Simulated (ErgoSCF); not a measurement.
# CO (carbon monoxide): UB3LYP/aug-pcseg-1 (Cartesian functions)

Aim: the vertical ionisation energy of CO (carbon monoxide) at UB3LYP/aug-pcseg-1 (Cartesian functions), from 2 runs. 

Program for the calculation: ErgoSCF 3.8.

2 further runs of the same task are left out: 2 set aside as unsound or not needed.

**Measured values to compare with.**

NIST CCCBDB quotes, for the gas: vertical ionisation energy 14.01 eV; dipole moment 0.11 D.

How close the calculation comes is told below.

## 1. The molecule

CO: 2 atoms, total charge 0, spin state singlet. As SMILES, `[C-]#[O+]`. The coordinates come from a PBE0-D4/def2-TZVP relaxation.

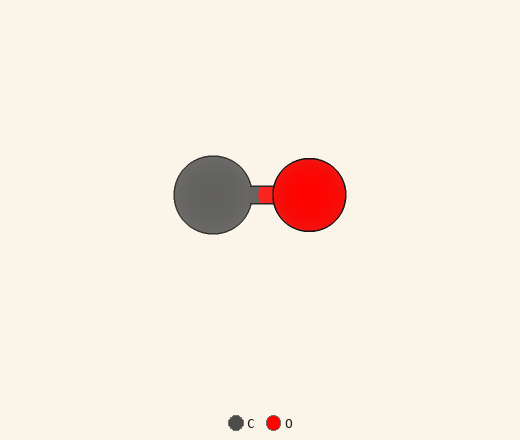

Viewed from a chosen angle; carbon dark grey, oxygen red.

## 2. The energy at UB3LYP/aug-pcseg-1 (Cartesian functions)

File mol.xyz:

```xyz
2

C      0.479900    -0.155100     0.247200
O     -0.479900     0.155100    -0.247200
```

The basis set aug-pcseg-1 is read from a file made from the Basis Set Exchange's data (not shown).

Launch:

```
$ ergo -m mol.xyz -e 'set_nthreads("env")' -e 'scf.output_mulliken_pop = 1' -e 'basis = "aug-pcseg-1"' -e 'scf.max_number_of_iterations = 150' -e 'tmpdir = "."' -e 'scf.use_diagonalization = 1' -e 'use_6_d_functions = 1' -e 'scf.starting_guess_disturbance = 0.05' -e 'scf.force_unrestricted = 1' -e 'run "B3LYP-G"'
```

Log:

```text
[...]
INMA  use_6_d_functions := 1
[...]
INSC Energy   1 =        -38.58828301060
[...]
INDE E_LUMO =         -0.03926537844
[...]
INSC Energy  31 =       -113.30223039718  ( diff     -0.000000000073669 )
[...]
RESC CONVERGED after  31 iterations.
RESC FINAL ENERGY:       -113.30223039718
RESC FINAL <S2> =          0.00000000000
[...]
INSC SCF: dipole_moment_x [atomic units] =      -0.03979104
INSC SCF: dipole_moment_y [atomic units] =       0.01286018
INSC SCF: dipole_moment_z [atomic units] =      -0.02049645
[...]
```

It took 13 s on 1 thread of Arm Neoverse V2, shared host.

## 3. The doublet cation, same level

File geom.xyz:

```xyz
2
CO
C      0.479900    -0.155100     0.247200
O     -0.479900     0.155100    -0.247200
```

The basis set aug-pcseg-1 is read from a file made from the Basis Set Exchange's data (not shown).

Launch:

```
$ ergo -m geom.xyz -e 'set_nthreads(1)' -e 'tmpdir = "."' -e 'scf.starting_guess_disturbance = 0.05' -e 'spin_polarization = 1' -e 'basis = "aug-pcseg-1"' -e 'use_6_d_functions = 1' -e 'scf.use_diagonalization = 1' -e 'scf.max_number_of_iterations = 150' -e 'scf.output_mulliken_pop = 1' -e 'charge = 1' -e 'run "B3LYP-G"'
```

Log:

```text
[...]
INMA  use_6_d_functions := 1
[...]
INSC Energy   1 =        -36.34440691837
[...]
INDE E_LUMO =         -0.65043064321
[...]
INSC Energy  24 =       -112.78048670055  ( diff     -0.000000000004547 )
[...]
RESC CONVERGED after  24 iterations.
RESC FINAL ENERGY:       -112.78048670055
RESC FINAL <S2> =          0.76454509340
[...]
INSC SCF: dipole_moment_x [atomic units] =       0.79116259
INSC SCF: dipole_moment_y [atomic units] =      -0.25569840
INSC SCF: dipole_moment_z [atomic units] =       0.40753271
[...]
```

Wall time 10 s (1 thread of Arm Neoverse V2, shared host).

## 4. Outcome

Level: UB3LYP/aug-pcseg-1 (Cartesian functions).

| quantity | value |
| --- | --- |
| singlet CO: total energy | -113.30223 Eh |
| singlet CO: dipole moment | 0.12 D |
| doublet cation: total energy | -112.78049 Eh |
| doublet cation: ⟨S²⟩ | 0.765 |
| vertical ionisation energy (to the doublet cation) | 14.197 eV |

What this shows: Removing an electron at fixed nuclei costs 14.20 eV (327 kcal/mol). The measured vertical value is 14.01 eV (NIST CCCBDB): this level is 0.19 eV (1.3 %) too high. The measured dipole moment is 0.11 D (NIST CCCBDB); the computed value is within 0.01 D.
